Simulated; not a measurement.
# Ca on the Mg site in MgF₂: how the atoms around it move

Ca on the Mg site in MgF₂, a crystal with space group P4₂/mnm: charge state −1, in a supercell of 72 atoms whose total spin moment was set to 1 μB. The atoms were relaxed with PBEsol.

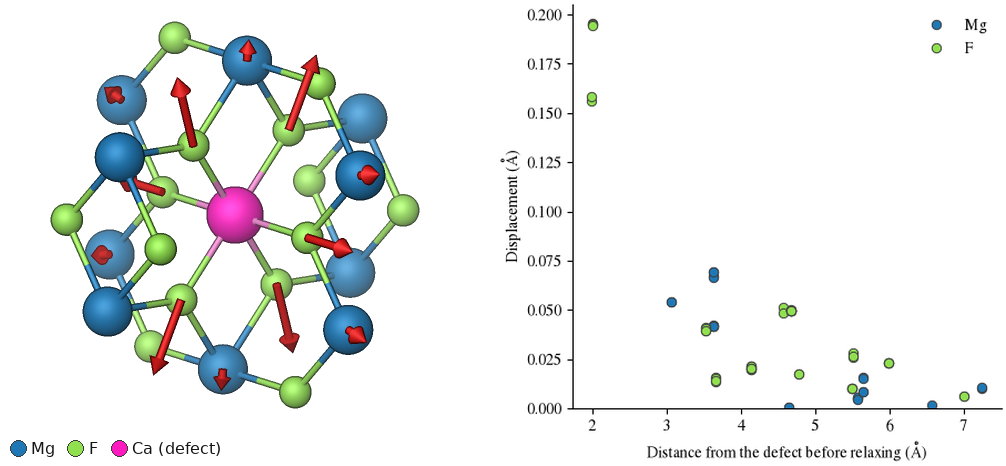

Left: the surroundings of the defect before relaxing, with arrows 8 times as long as the displacements. Right: how far each other atom moves.

The nearest neighbours of the Ca atom are six F. Their distance from it grows from 2.00 to 2.18 Å on average. The largest displacement of another atom is 0.20 Å; beyond 4.6 Å, half the shortest distance between a defect and its periodic image, no atom moves by more than 0.05 Å.

Run time: 2.2 min on 4 threads of Arm Neoverse V1, shared host (relaxation of atoms, PBEsol, spin-polarised, CaMg23F48, 72 atoms, charge -1, k-mesh 1×1×1, cutoff 420 eV).
